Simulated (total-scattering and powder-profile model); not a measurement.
# What X-rays and neutrons weigh differently in BaCu₂S₂

BaCu₂S₂ in the orthorhombic space group Pna2₁; a = 9.246 Å, b = 10.352 Å and c = 4.039 Å. Both functions were computed from this structure, cut at Q = 18 Å⁻¹.

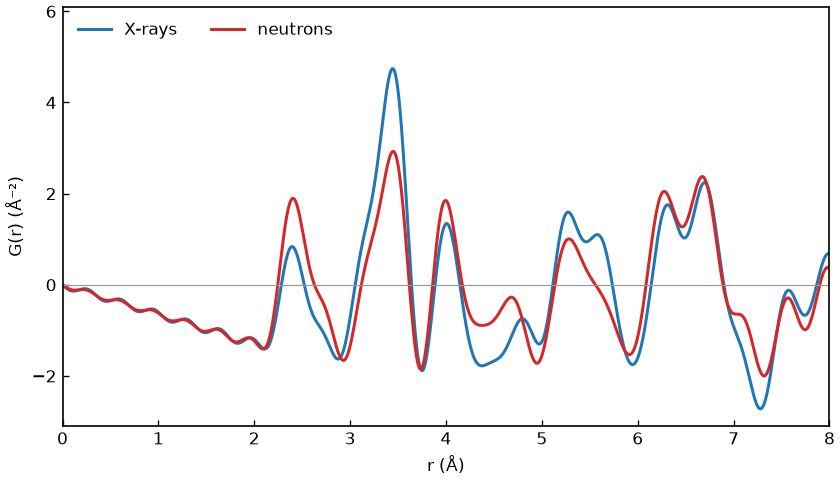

Every pair of atoms contributes at the same distance to both curves, but not with the same weight, since it counts by the product of what both atoms scatter. Ba–Ba pairs, nearest at 4.04 Å, have a weight of 3.68 with X-rays and 0.94 with neutrons (1 would be a pair of average scatterers). X-rays weigh atoms by their electrons (Ba 56, Cu 29 and S 16), neutrons by nuclear scattering lengths (Ba 5.1 fm, Cu 7.7 fm and S 2.8 fm).
